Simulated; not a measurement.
# Structure of CaWO₄

CaWO₄ (space group I4₁/a, No. 88), a = 5.255 Å and c = 11.383 Å. The picture shows the structure after relaxing cell and atoms with PBE with D3(BJ) dispersion.

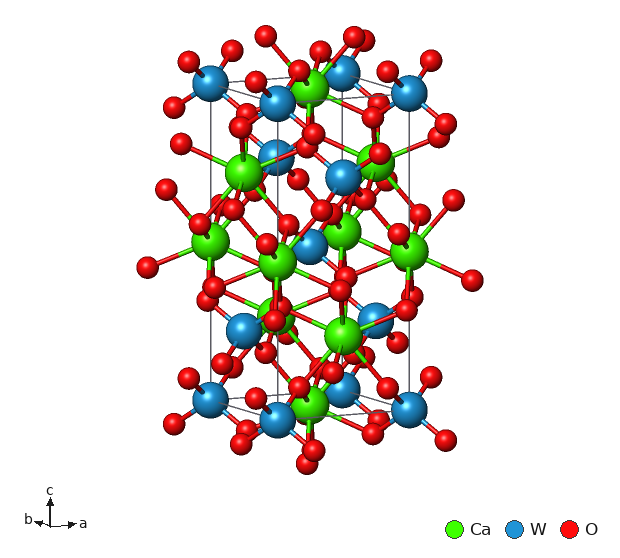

Thin lines mark the conventional cell. Atoms beyond the cell are drawn where they complete the neighbours of those inside.

## Read from the plot

1. How many O atoms surround each Ca, and how far away?
2. How many O atoms surround each W, and how are they arranged?
3. And seen from O: to which atoms is it bound?

## Answers

1. Eight O, 2.44–2.47 Å away.
2. Four O, at the corners of a tetrahedron, 1.80 Å away.
3. To two Ca and one W.

Cost of the run (cell relaxation, PBE+D3(BJ), CaWO4, 12 atoms, k-mesh 4×4×6, cutoff 420 eV): 74 s of wall time on 4 threads of Arm Neoverse V1, shared host.
